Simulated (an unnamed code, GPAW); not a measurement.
## Accuracy in the optics of SrCoS3 (model structure)

How far do the settings move the optical read-outs of SrCoS3 (model structure)? The cell was made here by substitution or stacking, whether or not such a phase is known. It was built so: All O replaced by S in the Pm-3m structure of SrCoO3. The cell is first relaxed with the unnamed code.

Calculated with GPAW 26.7.0; DFT, LDA, plane-wave PAW (GPAW data sets), scalar-relativistic, RPA, optical limit.

### Step 1. Set-up

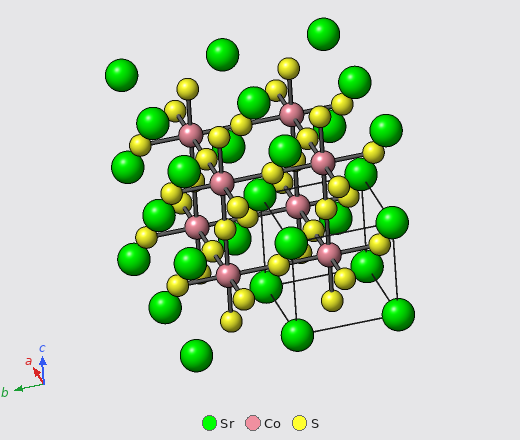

The cell as given, from a free direction (strontium green, cobalt pink, sulfur yellow). 2×2×2 cells are drawn. Some periodic images of atoms are drawn too.

### Step 2. Relaxation

The structure was built or cut out here, so it is relaxed before any spectrum is computed.

This step: DFT, LDA, plane-wave PAW, default files, scalar-relativistic, relaxation (unnamed code).

input.yaml

```yaml
crystal:
  lattice:
    - [4.60574618, 0.0, 0.0]
    - [0.0, 4.60574618, 0.0]
    - [0.0, 0.0, 4.60574618]
  atoms:
    - { symbol: Sr, position: [0.0, 0.0, 0.0] }
    - { symbol: Co, position: [0.5, 0.5, 0.5], spin: 2.0 }
    - { symbol: S, position: [0.5, 0.0, 0.5] }
    - { symbol: S, position: [0.0, 0.5, 0.5] }
    - { symbol: S, position: [0.5, 0.5, 0.0] }
magnetization:
  spin_polarized: true
kpoints:
  mp_grid: { grid: [5, 5, 5] }
scf:
  occupations: { method: fermi_dirac, width: 0.05 }
hamiltonian:
  xc: lda
output:
  forces: true
  stress: true
relax:
  f_tol: 0.02
  max_steps: 50
  cell: {}
```

Started as:

```sh
dft run input.yaml --threads 1 --pin off --max-ram 4096MiB --backend cpu --events-out ev --progress --plain --runs-dir out
```

Numbers of over 12 decimals in the logs are rounded to 6 here.

Log:

```text
Engine: dft, aarch64-unknown-linux-gnu
Pseudopotentials: kind: paw
Pseudopotential: Sr, paw, valence charge 10, recommended cutoff 420 eV (normal), Sr.paw
Pseudopotential: Co, paw, valence charge 17, recommended cutoff 420 eV (normal), Co.paw
Pseudopotential: S, paw, valence charge 6, recommended cutoff 420 eV (normal), S.paw
Functional definition: SPW92
[...]
cell:  # Å, volume = 89.6679 Å³
    - [4.475885, 0, 0]
    - [0, 4.475885, 0.0]
    - [0, 0.0, 4.475885]
  atoms:
    - { symbol: Sr, position: [0, 0, 0] }
    - { symbol: Co, position: [0.5, 0.500000, 0.500000] }
    - { symbol: S, position: [0.5, 0, 0.500000] }
    - { symbol: S, position: [0, 0.500000, 0.500000] }
    - { symbol: S, position: [0.5, 0.500000, 0] }
[key lines of the parts left out:]
SCF converged after 11 iterations
Magnetization: 1.6311 μB (23.3156 up, 21.6844 down)
Free energy (F): -11119.758473 eV
Fermi energy:    9.511838 eV
P = ⅓ Tr σ = -0.0321 GPa (-0.321 kbar)
```

Wall time 19 s (1 thread of Arm Neoverse V2, shared host); peak memory 0.37 GiB.

The steps of the relaxation:

| step | energy less that of the first step (eV) | largest force component (eV/Å) | pressure (GPa) | volume (Å³) |
| --- | --- | --- | --- | --- |
| 1 | 0.0000 | 0.0000 | -6.49 | 97.70 |
| 2 | -0.1646 | 0.0000 | -2.01 | 91.74 |
| 3 | -0.1781 | 0.0000 | 0.36 | 89.30 |
| 4 | -0.1784 | 0.0000 | -0.01 | 89.67 |
| 5* | -0.1772 | 0.0000 | -0.03 | 89.67 |

Relaxation steps marked * repeat the geometry before them on a plane-wave basis chosen anew for their cell, so energy and pressure can jump there.

The run keeps the 48 symmetry operations that it works with, so distortions that break them were not tested.

| conventional cell, symmetrised | before | after | change |
| --- | --- | --- | --- |
| a (Å) | 4.606 | 4.476 | -2.8 % |
| b (Å) | 4.606 | 4.476 | -2.8 % |
| c (Å) | 4.606 | 4.476 | -2.8 % |
| volume (Å³/atom) | 19.54 | 17.93 | -8.2 % |

Final coordinates:

```
Sr Co S
1.0
     4.47589    0.00000    0.00000
     0.00000    4.47589    0.00000
     0.00000    0.00000    4.47589
Sr Co S
1 1 3
Direct
  0.00000 0.00000 0.00000
  0.50000 0.50000 0.50000
  0.50000 0.00000 0.50000
  0.00000 0.50000 0.50000
  0.50000 0.50000 0.00000
```

The relaxation ends with a pressure of -0.03 GPa.

### Step 3. Ground state

The self-consistent density comes first; it also tells whether there is a gap, which decides the occupations and the need for a Drude term.

This step: DFT, LDA, plane-wave PAW (GPAW data sets), scalar-relativistic, ground state (GPAW 26.7.0).

gs.py

```python
from ase import Atoms
from ase.dft.bandgap import bandgap
from gpaw import GPAW, PW, FermiDirac

atoms = Atoms(['Sr', 'Co', 'S', 'S', 'S'],
              cell=[[4.475885009900, 0.000000000000, 0.000000000000],
                    [0.000000000000, 4.475885009900, 0.000000000000],
                    [0.000000000000, 0.000000000000, 4.475885009900]],
              scaled_positions=[[1.000000000000, 0.000000000000, 0.000000000000],
                                [0.500000000000, 0.500000000000, 0.500000000000],
                                [0.500000000000, 1.000000000000, 0.500000000000],
                                [0.000000000000, 0.500000000000, 0.500000000000],
                                [0.500000000000, 0.500000000000, 1.000000000000]],
              pbc=[True, True, True])
atoms.set_initial_magnetic_moments([0.0, 2.0, 0.0, 0.0, 0.0])
atoms.calc = GPAW(mode=PW(450), xc='LDA', kpts={'size': (5, 5, 5), 'gamma': True},
                  occupations=FermiDirac(0.05), maxiter=150, txt='gs.txt')
print('energy (eV)', atoms.get_potential_energy())
print('Fermi level (eV)', atoms.calc.get_fermi_level())
print('valence electrons', atoms.calc.get_number_of_electrons())
print('gap (eV)', bandgap(atoms.calc, output=None)[0])
print('direct gap (eV)', bandgap(atoms.calc, direct=True, output=None)[0])
print('moments', atoms.get_magnetic_moments().round(3).tolist())
atoms.calc.write('gs.gpw')
```

Started as:

```sh
OMP_NUM_THREADS=1 python gs.py
```

Log:

```text
__  _  _
 | _ |_)|_||  |
 |__||  | ||/\| - 26.7.0

Versions:
  Python: 3.12.14
  ASE:    3.29.0
  Numpy:  2.5.5
  Scipy:  1.18.1
  Libxc:  7.0.0

Input parameters:
  mode=PW(ecut=450.000000),
  kpts=MonkhorstPack(size=(5, 5, 5), gamma=True),
  maxiter=150,
  occupations=Occupations(name='fermi-dirac', width=0.05, fixmagmom=False),
  xc=XC(name='LDA')

Diagonalizing LCAO Hamiltonian
Converting LCAO to pw mode
[...]
|         13 |         5.729 |     1.000 |         5.985 |     1.000 |
[...]
|         24 |        11.299 |     0.000 |        11.450 |     0.000 |
|         25 |        13.399 |     0.000 |        11.450 |     0.000 |

No gap
No difference between direct/indirect transitions

--- standard output ---
energy (eV) -29.223897
Fermi level (eV) 7.159288
valence electrons 37.0
gap (eV) 0.0
direct gap (eV) 0.0
moments [0.01, 0.881, 0.137, 0.137, 0.137]
[key lines of the parts left out:]
Converged in 13 steps
Free energy:     -29.253866
dipole moment: (-31.872927, -31.872927, -31.872927)  # |e|*Ang
```

Read-outs, printed or worked out from the files:

| Quantity | Value |
| --- | --- |
| energy | -29.22 eV |
| Fermi energy | 7.159 eV |
| electrons | 37 |
| site moments | 0.01, 0.881, 0.137, 0.137, 0.137 μB |

There are states at the Fermi level within the smearing, so the occupations stay smeared and the carriers get a Drude term.

### Step 4. Bands for the response

The response needs many more empty bands than the density does.

This step: DFT, LDA, plane-wave PAW (GPAW data sets), scalar-relativistic, bands at fixed density (GPAW 26.7.0).

nscf.py

```python
from ase.dft.bandgap import bandgap
from gpaw import GPAW, FermiDirac

calc = GPAW('gs.gpw').fixed_density(kpts={'size': (8, 8, 8), 'gamma': True}, nbands=56, convergence={'bands': 50},
                                    occupations=FermiDirac(0.05), txt='nscf.txt')
print('gap (eV)', bandgap(calc, output=None)[0])
print('direct gap (eV)', bandgap(calc, direct=True, output=None)[0])
print('top band over the Fermi level (eV)', min(calc.get_eigenvalues(kpt=k)[49] for k in range(len(calc.get_ibz_k_points()))) - calc.get_fermi_level())
calc.write('full.gpw', mode='all')
```

Started as:

```sh
OMP_NUM_THREADS=1 python nscf.py
```

Log:

```text
Diagonalizing LCAO Hamiltonian
Converting LCAO to pw mode
convergence criteria:
- Maximum integral of absolute [eigenst]ate change: 4e-08 eV^2 / valence electron
maximum number of iterations: 150

SCF iterations
|iter     |      energy | eigst |  dens |  magmom |
|iter:   1||             | +3.30 |       |  +1.6357|
|iter:   2||             | +2.13 |       |  +1.6357|
|iter:   3||             | +1.23 |       |  +1.6357|
[...]
|iter:  18||             | -7.08 |       |  +1.6357|
|iter:  19||             | -7.29 |       |  +1.6357|
|iter:  20||             | -7.51c|       |  +1.6357|
SCF steps: 20
  __  _  _
 | _ |_)|_||  |
 |__||  | ||/\| - 26.7.0

Versions:
  Python: 3.12.14
  ASE:    3.29.0
  Numpy:  2.5.5
  Scipy:  1.18.1
  Libxc:  7.0.0

Input parameters:
  mode=PW(ecut=450.000000),
  convergence={'bands': 50},
  gpts=array([24, 24, 24]),
  kpts=MonkhorstPack(size=(8, 8, 8), gamma=True),
  maxiter=150,
  nbands=56,
  occupations=Occupations(name='fermi-dirac', width=0.05, fixmagmom=False),
  parallel={},
  xc=XC(name='LDA')

--- standard output ---
gap (eV) 0.0
direct gap (eV) 0.0
top band over the Fermi level (eV) 19.356952
```

### Step 5. Dielectric function, RPA

Transitions between filled and empty bands, summed over the zone, give the optical response, so mesh, band count and broadening shape it.

The induced potential is part of this response.

This step: DFT, LDA, plane-wave PAW (GPAW data sets), scalar-relativistic, RPA, optical limit (GPAW 26.7.0).

df.py

```python
from gpaw.response.df import DielectricFunction

df = DielectricFunction('full.gpw', frequencies={'type': 'nonlinear', 'domega0': 0.03, 'omega2': 8},
                        ecut=80,
                        eta=0.15,
                        nbands=50,
                        rate=0.03,
                        txt='df.txt')
for direction in ['x']:
    df.get_dielectric_function(xc='RPA', direction=direction, filename=f'df_{direction}.csv')
```

Started as:

```sh
OMP_NUM_THREADS=1 python df.py
```

Log:

```text
Using integrator: PointIntegrator
NonLinearFrequencyDescriptor(from 0.000 to 56.140 eV, 480 points)
Nonperiodic BCs:  [False False False]
Using integrator: PointIntegrator
NonLinearFrequencyDescriptor(from 0.000 to 56.140 eV, 480 points)
Nonperiodic BCs:  [False False False]
Using integrator: PointIntegrator

Calculating chi0 body with:
    Ground state adapter containing:
    Number of spins: 2
    Number of kpoints: 512
    Number of irreducible kpoints: 35
    Number of completely occupied states: 13
    Number of partially occupied states: 21

[...]
Integral kind: spectral function wings

Calculating drude chi0 with:
    Number of frequency points:480
    Plasma frequency decay rate: 0.03 eV

    Ground state adapter containing:
    Number of spins: 2
    Number of kpoints: 512
    Number of irreducible kpoints: 35
    Number of completely occupied states: 13
    Number of partially occupied states: 21

Symmetries of q_c:
    Direct symmetries (Uq -> q): 48
    Indirect symmetries (TUq -> q): 0
In total 48 allowed symmetries.

35 groups of equivalent kpoints. 93.1640625% reduction.

Integral kind: intraband
Plasma frequency:
[[5.22+0.j 0.  +0.j 0.  +0.j]
 [0.  +0.j 5.22+0.j 0.  +0.j]
 [0.  +0.j 0.  +0.j 5.22+0.j]]
```

The Im ε, E ∥ x has structure finer than the step of the table below, so its rows give means over 2 eV, whole bins alone (the curve runs from 0.305 to 19.3 eV). Peaks (eV: height): 5.4: 6.32, 9.1: 4.58.

Sum at mesh points, not converged in k. Table of Im ε, E ∥ x by photon energy; means over each step:

| photon energy (eV) | Im ε, E ∥ x |
| --- | --- |
| 2 | 8.36 |
| 4 | 3.30 |
| 6 | 4.72 |
| 8 | 3.32 |
| 10 | 3.71 |
| 12 | 2.13 |
| 14 | 1.18 |
| 16 | 1.08 |
| 18 | 0.927 |

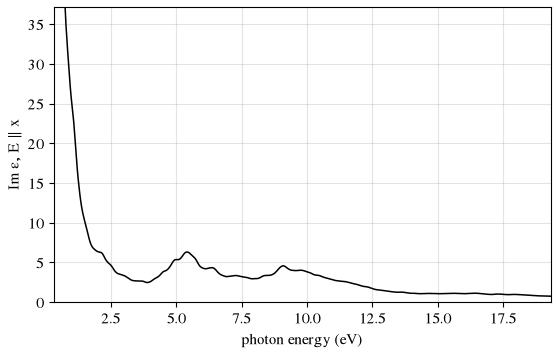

Im ε, E ∥ x against photon energy.

### Step 6. Broadening, 0.3 eV

Only the lines' width or shape changes, not the transitions.

Changes to df.py since step 5:

```diff
@@ -4,3 +4,3 @@
                         ecut=80,
-                        eta=0.15,
+                        eta=0.3,
                         nbands=50,
```

Started as:

```sh
OMP_NUM_THREADS=1 python df.py
```

Log:

```text
Using integrator: PointIntegrator
NonLinearFrequencyDescriptor(from 0.000 to 56.140 eV, 480 points)
Nonperiodic BCs:  [False False False]
Using integrator: PointIntegrator
NonLinearFrequencyDescriptor(from 0.000 to 56.140 eV, 480 points)
Nonperiodic BCs:  [False False False]
Using integrator: PointIntegrator

Calculating chi0 body with:
    Ground state adapter containing:
    Number of spins: 2
    Number of kpoints: 512
    Number of irreducible kpoints: 35
    Number of completely occupied states: 13
    Number of partially occupied states: 21

[...]
Integral kind: spectral function wings

Calculating drude chi0 with:
    Number of frequency points:480
    Plasma frequency decay rate: 0.03 eV

    Ground state adapter containing:
    Number of spins: 2
    Number of kpoints: 512
    Number of irreducible kpoints: 35
    Number of completely occupied states: 13
    Number of partially occupied states: 21

Symmetries of q_c:
    Direct symmetries (Uq -> q): 48
    Indirect symmetries (TUq -> q): 0
In total 48 allowed symmetries.

35 groups of equivalent kpoints. 93.1640625% reduction.

Integral kind: intraband
Plasma frequency:
[[5.22+0.j 0.  +0.j 0.  +0.j]
 [0.  +0.j 5.22+0.j 0.  +0.j]
 [0.  +0.j 0.  +0.j 5.22+0.j]]
```

The Im ε has structure finer than the step of the table below, so its rows give means over 1 eV, whole bins alone (the curve runs from 0.305 to 19.3 eV). Peaks (eV: height): base run 5.4: 6.32, 9.1: 4.58; broadening, 0.3 eV 5.4: 5.54, 9.2: 4.09.

The runs together. Im ε against photon energy; means over each step:

| photon energy (eV) | base run | broadening, 0.3 eV |
| --- | --- | --- |
| 1 | 29.2 | 28.3 |
| 2 | 6.62 | 7.26 |
| 3 | 3.35 | 3.70 |
| 4 | 2.86 | 3.13 |
| 5 | 5.19 | 4.88 |
| 6 | 4.77 | 4.60 |
| 7 | 3.39 | 3.45 |
| 8 | 3.12 | 3.18 |
| 9 | 4.01 | 3.84 |
| 10 | 3.75 | 3.62 |
| 11 | 2.86 | 2.83 |
| 12 | 2.15 | 2.14 |
| 13 | 1.43 | 1.49 |
| 14 | 1.15 | 1.19 |
| 15 | 1.09 | 1.11 |
| 16 | 1.10 | 1.10 |
| 17 | 1.02 | 1.02 |
| 18 | 0.944 | 0.940 |

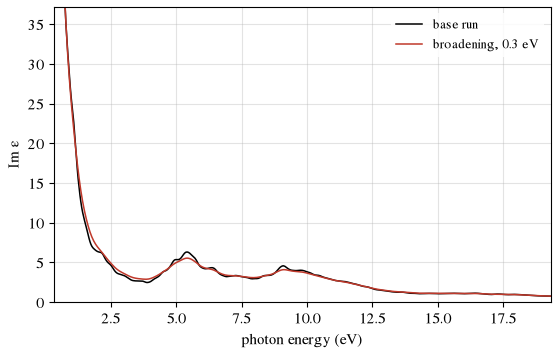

Im ε, plotted against photon energy.

### Step 7. Local-field cutoff, 15 eV

Local fields come from the short-wavelength part of the response; the cutoff sets how many plane waves describe it.

Changes to df.py since step 6:

```diff
@@ -3,4 +3,4 @@
 df = DielectricFunction('full.gpw', frequencies={'type': 'nonlinear', 'domega0': 0.03, 'omega2': 8},
-                        ecut=80,
-                        eta=0.3,
+                        ecut=15,
+                        eta=0.15,
                         nbands=50,
```

Started as:

```sh
OMP_NUM_THREADS=1 python df.py
```

Log:

```text
Using integrator: PointIntegrator
NonLinearFrequencyDescriptor(from 0.000 to 56.140 eV, 480 points)
Nonperiodic BCs:  [False False False]
Using integrator: PointIntegrator
NonLinearFrequencyDescriptor(from 0.000 to 56.140 eV, 480 points)
Nonperiodic BCs:  [False False False]
Using integrator: PointIntegrator

Calculating chi0 body with:
    Ground state adapter containing:
    Number of spins: 2
    Number of kpoints: 512
    Number of irreducible kpoints: 35
    Number of completely occupied states: 13
    Number of partially occupied states: 21

[...]
Integral kind: spectral function wings

Calculating drude chi0 with:
    Number of frequency points:480
    Plasma frequency decay rate: 0.03 eV

    Ground state adapter containing:
    Number of spins: 2
    Number of kpoints: 512
    Number of irreducible kpoints: 35
    Number of completely occupied states: 13
    Number of partially occupied states: 21

Symmetries of q_c:
    Direct symmetries (Uq -> q): 48
    Indirect symmetries (TUq -> q): 0
In total 48 allowed symmetries.

35 groups of equivalent kpoints. 93.1640625% reduction.

Integral kind: intraband
Plasma frequency:
[[5.22+0.j 0.  +0.j 0.  +0.j]
 [0.  +0.j 5.22+0.j 0.  +0.j]
 [0.  +0.j 0.  +0.j 5.22+0.j]]
```

The local-field cutoff is low, so local fields may not be converged.

(Part 1 of 2 ends here.)

[Machine, clock and banner lines and Python warnings are left out of the logs.]

[Logs are printed without paths, hosts, clocks, repeated set-up lines and the standing remarks that a program may print on its own settings, such as how far it seeks lower states.]

[Hosts, paths, dates, database ids (printed as entryN), source tags and the programs' standing remarks are cut or masked in the printed files.]
